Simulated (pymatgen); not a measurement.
# Diffraction lines of SrLi₂SiO₄

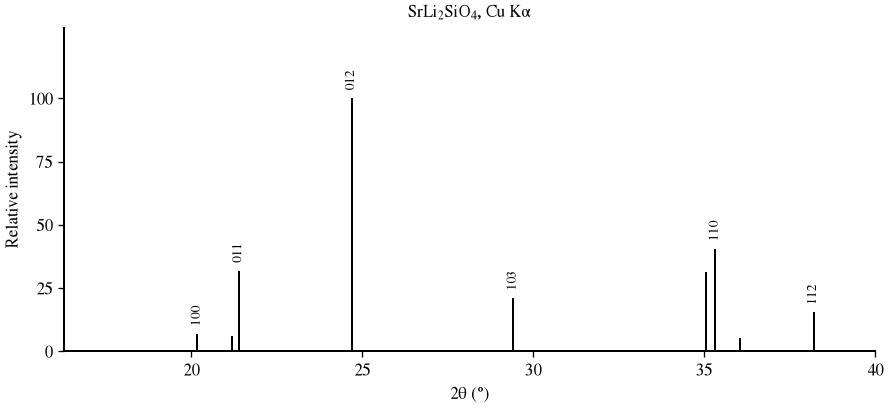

SrLi₂SiO₄ (space group P3₁21, No. 152), a = 5.081 Å and c = 12.581 Å (computed by DFT). What is shown is a simulation from the crystal structure: Cu Kα radiation (1.5418 Å), from 1° to 40°, kinematic theory, the atoms at rest. Lines under 0.5 % of the strongest are left out.

(012) dominates at 2θ = 24.69° (d = 3.606 Å). The next strongest, (110) at 35.33°, reaches 41 % of it. Towards low angles the pattern ends with (100) at 20.18°, from planes 4.401 Å apart.

| 2θ (°) | d (Å) | hkl | planes | relative intensity |
| --- | --- | --- | --- | --- |
| 20.18 | 4.401 | 100 | 6 | 7 |
| 21.18 | 4.194 | 003 | 2 | 6 |
| 21.39 | 4.154 | 011 | 12 | 32 |
| 24.69 | 3.606 | 012 | 12 | 100 |
| 29.42 | 3.036 | 103 | 12 | 21 |
| 35.07 | 2.559 | 104 | 12 | 31 |
| 35.33 | 2.541 | 110 | 6 | 41 |
| 36.07 | 2.490 | 111 | 12 | 5 |
| 38.20 | 2.356 | 112 | 12 | 15 |

Run time: 1.3 s on 1 thread of Arm Neoverse V2, shared host (pymatgen, X-ray powder pattern, SrLi2SiO4).
